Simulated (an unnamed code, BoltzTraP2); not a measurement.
**Carriers in CuI**

Aim: where do the bands of CuI have their extrema, how heavy are electrons and holes, and what Seebeck coefficient follows?

Calculated with the unnamed code; DFT LDA, scalar-relativistic, plane waves, PAW.

## 1. The starting structure

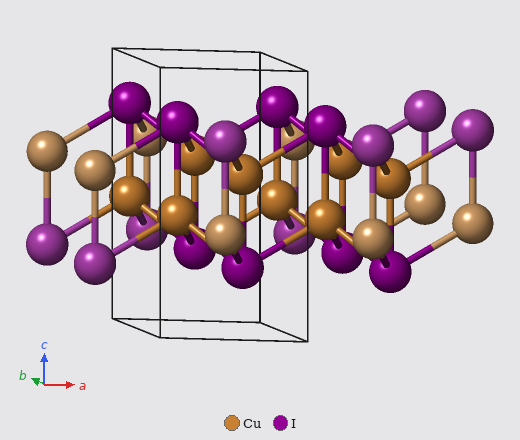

The cell as given, slightly off an axis (copper orange, iodine purple). 2×2×1 cells are drawn. Some periodic images of atoms are drawn too.

## 2. A first look on a coarse mesh

A cheap first run: it tells metal from semiconductor and sets the mesh and the occupations of what follows.

Input file input.yaml:

```yaml
crystal:
  lattice:
    - [4.128618, 0.0, 0.0]
    - [-2.064309, 3.575488, 0.0]
    - [0.0, 0.0, 7.478106]
  atoms:
    - { symbol: Cu, position: [0.666667, 0.333333, 0.589952] }
    - { symbol: Cu, position: [0.333333, 0.666667, 0.410048] }
    - { symbol: I, position: [0.333333, 0.666667, 0.754748] }
    - { symbol: I, position: [0.666667, 0.333333, 0.245252] }
kpoints:
  mp_grid: { grid: [6, 6, 4] }
hamiltonian:
  xc: lda
scf:
  occupations: { method: gaussian, width: 0.1 }
output:
  forces: true
  stress: true
  eigenvalues: true
```

Launch:

```bash
> dft run input.yaml --threads 2 --pin off --max-ram 5120MiB --backend cpu --events-out ev --progress --plain --runs-dir out
```

Numbers of over 12 decimals in the logs are rounded to 6 here.

The log of the run:

```text
Warning: the atoms were moved onto the symmetric positions of the space group found under crystal.symmetry.tolerance 1.0e-5 (fractional; no operation is sought that the atoms, as they stand in a round, miss by more than twice it, and no atom is moved by as much as it), and the run uses the moved positions. Before a round's move an operation carried an atom to 4.13e-6 Å from where it should land, the largest such dist [...]
Engine: dft, x86_64-unknown-linux-gnu
Pseudopotentials: kind: paw
Pseudopotential: Cu, paw, valence charge 19, recommended cutoff 420 eV (normal), Cu.paw
Pseudopotential: I, paw, valence charge 17, recommended cutoff 420 eV (normal), I.paw
Functional definition: SPW92
  exchange = slater_x
  correlation = pw_c
Crystal: 4 atoms, lattice volume = 110.390 Å³
Basis set: ecut = 420 eV, 2125 PW (Γ)
Bands: 44, of which v1, the nominal top of the filled ones, is band 36 counted from 1 (35 counted from 0)
Symmetry: 12 space group operations
Space group: P-3m1 (ITA 164), of the structure as read, at distance tolerance 4.8e-5 Å
k-points: 24 of 144
Non-local potential: Cu, projectors of the file, l = 0: 3, l = 1: 2, l = 2: 3, l = 3: 1
Non-local potential: I, projectors of the file, l = 0: 2, l = 1: 2, l = 2: 2, l = 3: 2
PAW form: soft (Blöchl's): semilocal exchange-correlation on the pseudo side does not see the compensation charge
PAW frozen core: Cu, regenerated for the run's functional, and the local potential with it (the file was generated under x = pbe(κ = 0.804, μ = 0.219515), c = pbe(β = 0.066725))
PAW frozen core: I, regenerated for the run's functional, and the local potential with it (the file was generated under x = pbe(κ = 0.804, μ = 0.219515), c = pbe(β = 0.066725))
PAW one-centre angular grid: Cu, 590 points (default); XC on 64 Gauss nodes
PAW one-centre angular grid: I, 590 points (default); XC on 64 Gauss nodes
Initial density: superposition of atomic densities (neutral atoms: chi_scale 0, normalization atom), corrected by the library's trained network
Initial wavefunctions: pseudopotential atomic-orbital guess
Functional: x = slater, c = lda
SCF iter   1: F=—  HF=-27823.516309 eV  |F-HF|=—  |Δ(HF+E_count)|=         —  Δρ=1.16e-2  dr2=7.00e-2  ethr=1.77e-3  ⟨swp⟩=8.5  Hψ=4715  notcnv=0  defer=1
preconditioner: auto → Resta (q_TF=auto, 2.541 Å⁻¹)  ε∞=6.5  [insulator: Δε(μ)=1.403 eV  Ē_g=9.022 eV  σ=0.100 eV  W_gap=1.00  n_scr=36 (ndim 8)  ℏωp=21.2 eV  f_vac=0.205  D(μ)=0.00/eV (n_scr^D=0)  ε∞_Penn≈6.5]
SCF iter   2: F=—  HF=-27823.511910 eV  |F-HF|=—  |Δ(HF+E_count)|=   4.40e-3  Δρ=7.19e-3  dr2=4.45e-2  ethr=9.72e-5  ⟨swp⟩=2.0  Hψ=2245  notcnv=0  defer=58
SCF iter   3: F=—  HF=-27823.499056 eV  |F-HF|=—  |Δ(HF+E_count)|=   1.29e-2  Δρ=2.67e-3  dr2=4.60e-3  ethr=6.19e-5  ⟨swp⟩=2.0  Hψ=1450  notcnv=0  defer=34
automatic band count: iteration 3 solves 43 bands in place of 44: the levels show a gap, and the empty bands left out lie too high to hold charge; the band table lists the bands solved (type scf.n_extra_bands for more)
SCF iter   4: F=—  HF=-27823.498303 eV  |F-HF|=—  |Δ(HF+E_count)|=   7.54e-4  Δρ=3.41e-4  dr2=1.03e-4  ethr=6.38e-6  ⟨swp⟩=2.0  Hψ=1339  notcnv=0  defer=34
SCF iter   5: F=—  HF=-27823.498308 eV  |F-HF|=—  |Δ(HF+E_count)|=   5.25e-6  Δρ=1.36e-4  dr2=2.21e-5  ethr=1.43e-7  ⟨swp⟩=2.0  Hψ=1641  notcnv=0  defer=34
SCF iter   6: F=—  HF=-27823.498305 eV  |F-HF|=—  |Δ(HF+E_count)|=   3.14e-6  Δρ=6.69e-5  dr2=4.45e-6  ethr=3.07e-8  ⟨swp⟩=2.0  Hψ=1271  notcnv=0  defer=33
SCF iter   7: F=—  HF=-27823.498305 eV  |F-HF|=—  |Δ(HF+E_count)|=   3.07e-7  Δρ=1.92e-5  dr2=4.30e-7  ethr=6.17e-9  ⟨swp⟩=2.0  Hψ=1333  notcnv=0  defer=33
SCF iter   8: F=-27823.498305 eV  HF=-27823.498305 eV  |F-HF|=4.56e-8  |Δ(HF+E_count)|=   2.76e-8  Δρ=6.42e-6  dr2=5.29e-8  ethr=1.39e-10  ⟨swp⟩=9.7  Hψ=4441  notcnv=0
SCF 1 converged in 8 iterations: F = -27823.498305 eV  dr2 = 5.29e-8
  greatest PAW one-centre occupation: 1.000 electrons in one spin orbital (limit 2), on the Cu atom at site 1 (counted from 0), in its partial waves of l = 0
SCF converged after 8 iterations
Free energy (F): -27823.498305 eV
Harris-Foulkes:  -27823.498305 eV  (|F-HF|=4.56e-8)
Internal energy: -27823.498305 eV  (E = F + TS)
E sigma→0 (E₀):  -27823.498305 eV
Fermi energy:    8.336748 eV
--- Per-component energies (eV) ---
  E_band       = -1751.880780
  E_kinetic    = 981.980879
  E_local      = -17733.241008  (includes V_loc(G=0)·N_el)
  E_nonlocal   = 641.181526
  E_hartree    = 8312.414217
  E_xc         = -429.223092
  E_vxc        = -483.801655  (∫ρ·V_xc dr)
  E_paw        = -12527.815327  (= ΣΔE_a)
  E_vpaw       = -1782.852679  (= ΣTr[D̂ρ^β])
  E_aug_tail   = 0.000544  (compensation charges beyond the density's cutoff)
  E_ewald      = -7071.257795
  E_core_change = 2.461750  (= ΣΔE_core)
  E_smearing   = -0.000000  (= −TS)
  E_closure    = 0.000000  (closes the sum)
  Σ components = -27823.498305   (vs F -27823.498305, Δ=0.00e0)
--- Forces (eV/Å), atoms counted from 1 ---
  atom   1  Cu    -0.00000000     0.00000000    -0.04639613
  atom   2  Cu     0.00000000    -0.00000000     0.04639613
  atom   3  I     -0.00000000     0.00000000    -0.47776813
  atom   4  I      0.00000000    -0.00000000     0.47776813
  max |Σ_I F_I| component: 2.31e-18 eV/Å
--- Stress (GPa, compression-positive) ---
       -3.515542      -0.000000       0.000000
        0.000000      -3.515542      -0.000000
       -0.000000      -0.000000      -3.796354
  P = ⅓ Tr σ = -3.6091 GPa (-36.091 kbar)
--- Band table (eV; the first three rows and the last of 24) ---
  k-point 0: bands = [... 32 lower, 7.2223, 7.2223, 7.5988, 7.5988, 9.0699, 10.4494, 12.3027, 13.2899, ... 3 higher]
  k-point 1: bands = [... 32 lower, 7.2473, 7.2473, 7.5624, 7.5624, 9.7225, 10.4678, 12.2114, 13.1921, ... 3 higher]
  k-point 2: bands = [... 32 lower, 7.2799, 7.2799, 7.5183, 7.5183, 10.3841, 10.3987, 12.2796, 13.1187, ... 3 higher]
  k-point 23: bands = [... 32 lower, 6.1111, 6.5381, 6.5381, 6.8992, 10.7629, 10.7629, 11.5204, 13.3887, ... 3 higher]
```

Wall time 3.8 s (2 threads of Intel Xeon Platinum 8488C (Sapphire Rapids), shared host); peak memory 0.48 GiB.

This step gave:

- free energy: -27823.4983 eV
- pressure: -3.609 GPa
- energy per atom: -6955.8746 eV
- volume per atom: 27.60 Å³
- VBM k: 0, 0, 0
- CBM k: 0, 0, 0
- gap on the ground-state mesh: 1.471 eV
- direct gap on the ground-state mesh: 1.471 eV

Force by atom:

```csv
atom,x (eV/Å),y (eV/Å),z (eV/Å),size
Cu1,0.000,0.000,-0.046,0.046
Cu2,0.000,0.000,0.046,0.046
I3,0.000,0.000,-0.478,0.478
I4,0.000,0.000,0.478,0.478
```

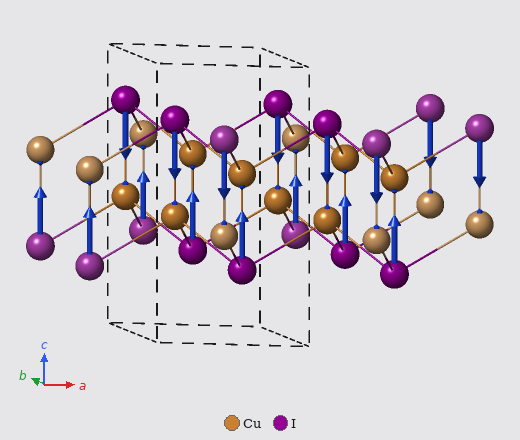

Force as arrows, the longest 0.478 eV/Å. 2×2×1 cells are drawn. Some periodic images of atoms are drawn too.

The cell starts stretched (-3.6 GPa), and the mesh shows a gap of 1.47 eV.

## 3. Relaxing the structure

Band edges move by tens of meV for each per cent of volume, so cell and ions are relaxed before anything is read from the bands.

input.yaml, the sections that differ from step 2:

```yaml
kpoints:
  mp_grid: { grid: [9, 9, 4] }
scf:
  occupations: { method: gaussian, width: 0.02 }
output:
  forces: true
  stress: true
  eigenvalues: true
  write_density: true
  write_potential: true
  elf: true
  volumetric_format: npy
relax:
  adjacent_minimum: "off"
  f_tol: 0.005
  max_steps: 80
  cell: { stress_tol: 0.05 }
# crystal, hamiltonian: as in step 2
```

The log of the run:

```text
[...]
Crystal: 4 atoms, lattice volume = 110.390 Å³
Basis set: ecut = 420 eV, 2125 PW (Γ)
Bands: 44, of which v1, the nominal top of the filled ones, is band 36 counted from 1 (35 counted from 0)
Symmetry: 12 space group operations
[...]
k-points: 43 of 324
[...]
SCF iter   1: F=—  HF=-27823.519067 eV  |F-HF|=—  |Δ(HF+E_count)|=         —  Δρ=1.17e-2  dr2=7.11e-2  ethr=1.77e-3  ⟨swp⟩=8.3  Hψ=8496  notcnv=0  defer=2
[...]
SCF iter   8: F=-27823.501008 eV  HF=-27823.501008 eV  |F-HF|=3.49e-8  |Δ(HF+E_count)|=   3.38e-8  Δρ=5.87e-6  dr2=4.77e-8  ethr=1.39e-10  ⟨swp⟩=14.6  Hψ=13835  notcnv=0
SCF 1 converged in 8 iterations: F = -27823.501008 eV  dr2 = 4.77e-8
[...]
relax step   1: F+E_penalty+E_count = -27823.50100808 eV  Δ(F+E_penalty+E_count) = +0.000e0 eV  max|allowed force component| = 4.788e-1 eV/Å  Δτ_max = 0.0000 Å  P = -3.625 GPa  Ω = 110.390 Å³  (8 SCF iters, dr2 threshold 1.00e-7 eV, accepted)
Crystal: 4 atoms, lattice volume = 100.259 Å³
Basis set: ecut = 420 eV, 1957 PW (Γ)
[...]
iter 1 solved again at ethr=1.50e-4 eV; its pass at ethr=3.10e-3 eV (dr2=1.08e-1 eV) is discarded
[...]
SCF iter   9: F=-27823.610004 eV  HF=-27823.610004 eV  |F-HF|=7.45e-9  |Δ(HF+E_count)|=   6.26e-8  Δρ=5.50e-6  dr2=2.17e-8  ethr=5.56e-10  ⟨swp⟩=10.0  Hψ=13406  notcnv=0
SCF 2 converged in 9 iterations: F = -27823.610004 eV  dr2 = 2.17e-8
relax step   2: F+E_penalty+E_count = -27823.61000360 eV  Δ(F+E_penalty+E_count) = -1.090e-1 eV  max|allowed force component| = 2.159e-1 eV/Å  Δτ_max = 0.0215 Å  P = +0.529 GPa  Ω = 100.259 Å³  energy of the carried Pulay correction = +3.163e-3 eV  (9 SCF iters, dr2 threshold 4.00e-7 eV, accepted)
Crystal: 4 atoms, lattice volume = 97.769 Å³
Basis set: ecut = 420 eV, 1943 PW (Γ)
[...]
SCF iter   8: F=-27823.624535 eV  HF=-27823.624535 eV  |F-HF|=1.09e-8  |Δ(HF+E_count)|=   9.84e-8  Δρ=9.03e-6  dr2=5.50e-8  ethr=5.56e-10  ⟨swp⟩=11.3  Hψ=14329  notcnv=0
SCF 3 converged in 8 iterations: F = -27823.624535 eV  dr2 = 5.50e-8
  Residual-converged pass: ⟨swp⟩=1.0  Hψ=2064  notcnv=0  max |occ|·‖R‖ = 7.1e-9 eV (tolerance 1.0e-8 eV)  dr2=5.50e-8  dr2_onsite=4.46e-8  max |Δocc| = 0.0e0
relax step   3: F+E_penalty+E_count = -27823.62453476 eV  Δ(F+E_penalty+E_count) = -1.453e-2 eV  max|allowed force component| = 4.219e-2 eV/Å  Δτ_max = 0.0692 Å  P = +0.105 GPa  Ω = 97.769 Å³  energy of the carried Pulay correction = +3.987e-3 eV  (8 SCF iters, dr2 threshold 4.00e-7 eV, accepted)
[...]
relax step   4: F+E_penalty+E_count = -27823.62565924 eV  Δ(F+E_penalty+E_count) = -1.124e-3 eV  max|allowed force component| = 2.098e-2 eV/Å  Δτ_max = 0.0080 Å  P = +0.057 GPa  Ω = 97.605 Å³  energy of the carried Pulay correction = +4.042e-3 eV  (6 SCF iters, dr2 threshold 2.25e-7 eV, accepted)
[...]
relax step   5: F+E_penalty+E_count = -27823.62574292 eV  Δ(F+E_penalty+E_count) = -8.368e-5 eV  max|allowed force component| = 1.068e-2 eV/Å  Δτ_max = 0.0023 Å  P = -0.015 GPa  Ω = 97.622 Å³  energy of the carried Pulay correction = +4.037e-3 eV  (6 SCF iters, dr2 threshold 2.75e-8 eV, accepted)
[...]
relax step   6: F+E_penalty+E_count = -27823.62577819 eV  Δ(F+E_penalty+E_count) = -3.527e-5 eV  max|allowed force component| = 5.554e-3 eV/Å  Δτ_max = 0.0018 Å  P = -0.005 GPa  Ω = 97.594 Å³  energy of the carried Pulay correction = +4.046e-3 eV  (6 SCF iters, dr2 threshold 7.13e-9 eV, accepted)
[...]
relax step   7: F+E_penalty+E_count = -27823.62578795 eV  Δ(F+E_penalty+E_count) = -9.763e-6 eV  max|allowed force component| = 1.362e-4 eV/Å  Δτ_max = 0.0015 Å  P = -0.000 GPa  Ω = 97.588 Å³  energy of the carried Pulay correction = +4.048e-3 eV  (6 SCF iters, dr2 threshold 1.93e-9 eV, accepted)
[...]
SCF iter   7: F=-27823.621752 eV  HF=-27823.621752 eV  |F-HF|=7.28e-12  |Δ(HF+E_count)|=  2.33e-10  Δρ=1.28e-7  dr2=1.49e-11  ethr=1.00e-12  ⟨swp⟩=7.3  Hψ=9418  notcnv=0
SCF 8 converged in 7 iterations: F = -27823.621752 eV  dr2 = 1.49e-11
relax step   8: F+E_penalty+E_count = -27823.62175211 eV  Δ(F+E_penalty+E_count) = +4.036e-3 eV  max|allowed force component| = 2.721e-4 eV/Å  Δτ_max = 0.0000 Å  P = -0.007 GPa  Ω = 97.588 Å³  stress off target by 1.03e-2 GPa  SCF on the basis re-selected at this cell (its energy is not comparable with the rows above)  (7 SCF iters)
basis re-selected at this cell: Δ(F+E_penalty+E_count) = +4.036e-3 eV, ΔP = -0.006 GPa vs the last step (what re-selecting the basis moved, of the pressure what is left beyond the Pulay correction that the steps carried, after the strain that the cell walked since its last selection, with what the two solves' SCF thresholds leave and, on support functions, any second-order correction that the steps lacked; it is no measure of the basis error at this ecutwfc). The dense FFT grid was sized anew with the basis: this SCF ran on 27×27×48 points, the steps before it on 30×30×50, so part of this shift can come from that change (see relax.cell in the input reference). [rest of the remark cut]
SCF converged after 7 iterations
Free energy (F): -27823.621752 eV
[...]
Internal energy: -27823.621752 eV  (E = F + TS)
E sigma→0 (E₀):  -27823.621752 eV
Fermi energy:    10.248589 eV
[...]
--- Forces (eV/Å), atoms counted from 1 ---
  atom   1  Cu     0.00000000    -0.00000000    -0.00008190
  atom   2  Cu     0.00000000     0.00000000     0.00008190
  atom   3  I      0.00000000    -0.00000000     0.00027207
  atom   4  I      0.00000000     0.00000000    -0.00027207
  max |Σ_I F_I| component: 2.31e-18 eV/Å
--- Stress (GPa, compression-positive) ---
       -0.004671       0.000000      -0.000000
        0.000000      -0.004671      -0.000000
        0.000000      -0.000000      -0.010263
  P = ⅓ Tr σ = -0.0065 GPa (-0.065 kbar)
--- Band table (eV; the first three rows and the last of 43) ---
  k-point 0: bands = [... 32 lower, 8.9721, 8.9890, 9.4671, 9.4671, 11.0299, 12.5024, 14.1818, 15.2057, ... 4 higher]
  k-point 1: bands = [... 32 lower, 9.0206, 9.0206, 9.3967, 9.3967, 11.8613, 12.5403, 13.9846, 15.0155, ... 4 higher]
  k-point 2: bands = [... 32 lower, 9.1003, 9.1003, 9.2949, 9.2949, 12.5127, 12.5904, 13.9794, 14.8964, ... 4 higher]
  k-point 42: bands = [... 32 lower, 7.6343, 8.1959, 8.1959, 8.4830, 12.5362, 12.5362, 13.4280, 15.0919, ... 4 higher]
--- Relaxed structure (7 steps of the walk, 7 accepted, 1 SCFs on fresh bases) ---
  F+E_penalty+E_count = -27823.62175211 eV   max|allowed force component| = 2.721e-4 eV/Å   (the final SCF, on the basis selected at the relaxed cell)
  cell:  # Å, volume = 97.5879 Å³
    - [4.007333, 0, 0]
    - [-2.003666, 3.470452, 0]
    - [0, 0, 7.017050]
  atoms:
    - { symbol: Cu, position: [0.666667, 0.333333, 0.594158] }
    - { symbol: Cu, position: [0.333333, 0.666667, 0.405842] }
    - { symbol: I, position: [0.333333, 0.666667, 0.767340] }
    - { symbol: I, position: [0.666667, 0.333333, 0.232660] }
```

Wall time 38 s (2 threads); peak memory 0.57 GiB.

The steps of the relaxation:

```csv
step,energy less that of the first step (eV),largest force component (eV/Å),pressure (GPa),volume (Å³)
1,0.0000,0.4788,-3.63,110.39
2,-0.1090,0.2159,0.53,100.26
3,-0.1235,0.0422,0.10,97.77
4,-0.1247,0.0210,0.06,97.60
5,-0.1247,0.0107,-0.02,97.62
6,-0.1248,0.0056,-0.01,97.59
7,-0.1248,0.0001,0.00,97.59
8*,-0.1207,0.0003,-0.01,97.59
```

Relaxation steps marked * repeat the geometry before them on a plane-wave basis chosen anew for their cell, so energy and pressure can jump there.

Forces are held to the 12 operations that the run works with; a distortion that breaks them can't arise in this run.

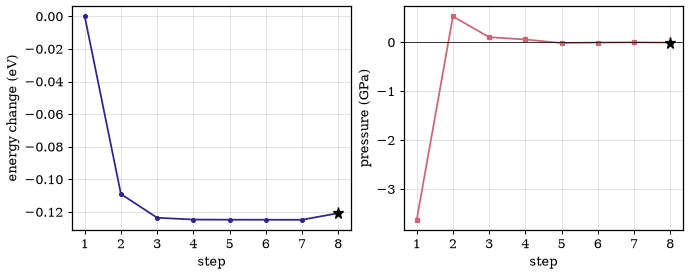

Energy and pressure along the relaxation. Stars mark steps on a basis chosen anew.

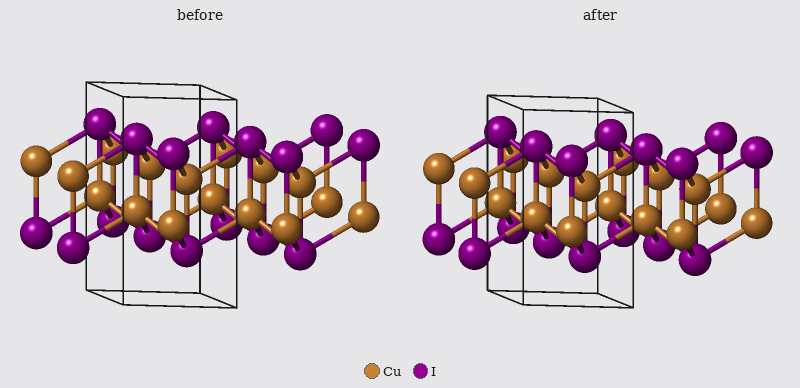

The structure before and after the relaxation, drawn at the same scale.

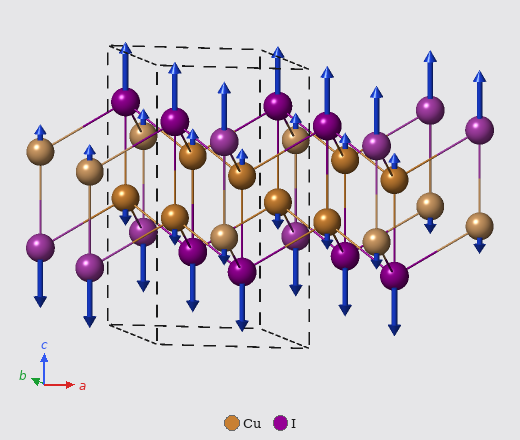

Displacements in the relaxation, exaggerated, measured against the changing cell; the longest in the cell stands for 0.09 Å. 2×2×1 cells are drawn. Some periodic images of atoms are drawn too.

```csv
"conventional cell, symmetrised",before,after,change
a (Å),4.129,4.007,-2.9 %
b (Å),4.129,4.007,-2.9 %
c (Å),7.478,7.017,-6.2 %
volume (Å³/atom),27.60,24.40,-11.6 %
```

The atoms that moved most (Å, as changes of fractional coordinates times the final cell):

```csv
atom,dx,dy,dz,length
I3,0.000,0.000,0.088,0.088
I4,0.000,0.000,-0.088,0.088
Cu2,0.000,0.000,-0.030,0.030
Cu1,0.000,0.000,0.030,0.030
```

Numbers from this step:

```
free energy                         : -27823.6218 eV
pressure                            : -0.006535 GPa
energy per atom                     : -6955.9054 eV
volume per atom                     : 24.40 Å³
gap on the ground-state mesh        : 1.563 eV
direct gap on the ground-state mesh : 1.563 eV
```

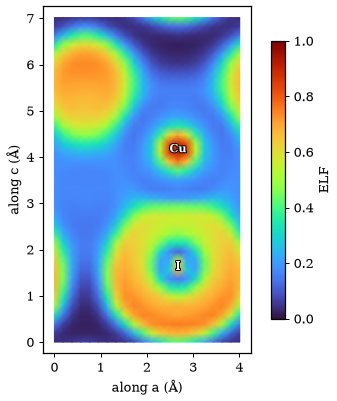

ELF in the ac plane at fractional y = 0.333, with atoms of Cu and I within 0.2 Å of it. It is the smooth field of the valence electrons, not physical close to the nuclei.

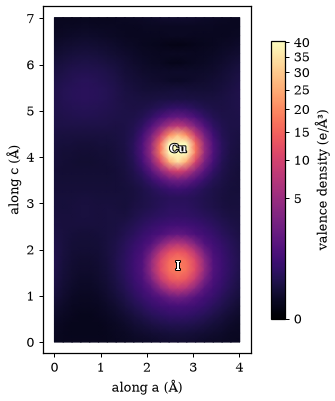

Valence density in the ac plane at fractional y = 0.333, with atoms of Cu and I within 0.2 Å of it. It is the smooth field of the valence electrons, not physical close to the nuclei. The colour scale is stretched toward low values.

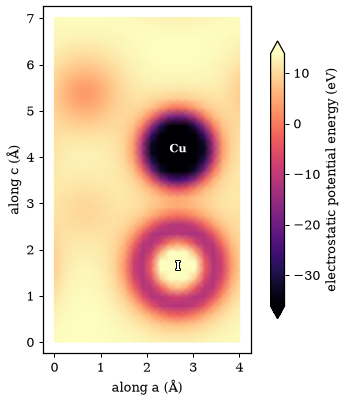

Electrostatic potential energy in the ac plane at fractional y = 0.333, with atoms of Cu and I within 0.2 Å of it. With pseudopotentials it is smooth inside the atoms' cores, unlike the true potential.

## 4. Relaxation

This relaxation starts from the cell in which the run before ended, with a plane-wave basis chosen for that cell.

input.yaml, the sections that differ from step 3:

```yaml
crystal:
  lattice:
    - [4.0073328313, 0.0, 0.0]
    - [-2.0036664156, 3.4704520333, 0.0]
    - [0.0, 0.0, 7.0170498059]
  atoms:
    - { symbol: Cu, position: [0.6666666667, 0.3333333333, 0.5941580608] }
    - { symbol: Cu, position: [0.3333333333, 0.6666666667, 0.4058419392] }
    - { symbol: I, position: [0.3333333333, 0.6666666667, 0.767339827] }
    - { symbol: I, position: [0.6666666667, 0.3333333333, 0.232660173] }
output:
  forces: true
  stress: true
  eigenvalues: true
# kpoints, hamiltonian, scf, relax: as in step 3
```

The log of the run:

```text
[...]
Crystal: 4 atoms, lattice volume = 97.588 Å³
Basis set: ecut = 420 eV, 1943 PW (Γ)
Bands: 44, of which v1, the nominal top of the filled ones, is band 36 counted from 1 (35 counted from 0)
Symmetry: 12 space group operations
[...]
k-points: 43 of 324
[...]
--- Relaxed structure (1 steps of the walk, 1 accepted, 1 SCFs on fresh bases) ---
[...]
cell:  # Å, volume = 97.5879 Å³
    - [4.007333, -2.886741325524238e-11, 0.0]
    - [-2.003666, 3.470452, 0.0]
    - [0.0, 0.0, 7.0170498059]
  atoms:
    - { symbol: Cu, position: [0.666667, 0.333333, 0.594158] }
    - { symbol: Cu, position: [0.333333, 0.666667, 0.405842] }
    - { symbol: I, position: [0.333333, 0.666667, 0.767340] }
    - { symbol: I, position: [0.666667, 0.333333, 0.232660] }
[key lines of the parts left out:]
SCF converged after 6 iterations
Free energy (F): -27823.621752 eV
Fermi energy:    10.248589 eV
P = ⅓ Tr σ = -0.0065 GPa (-0.065 kbar)
```

It took 7.2 s on 2 threads; peak memory 0.5 GiB; 14 s of CPU time.

Little changed from the start: no atom moved by 0.005 Å and no cell edge by 0.1 %.

(Continued in part 2 of 3.)

[Launcher and loader lines and one remark on files are left out of these logs.]

[Logs are printed without paths, hosts, clocks, repeated set-up lines and the standing remarks that a program may print on its own settings, such as how far it seeks lower states.]

[Hosts, paths, dates, database ids (printed as entryN), source tags and the programs' standing remarks are cut or masked in the printed files.]
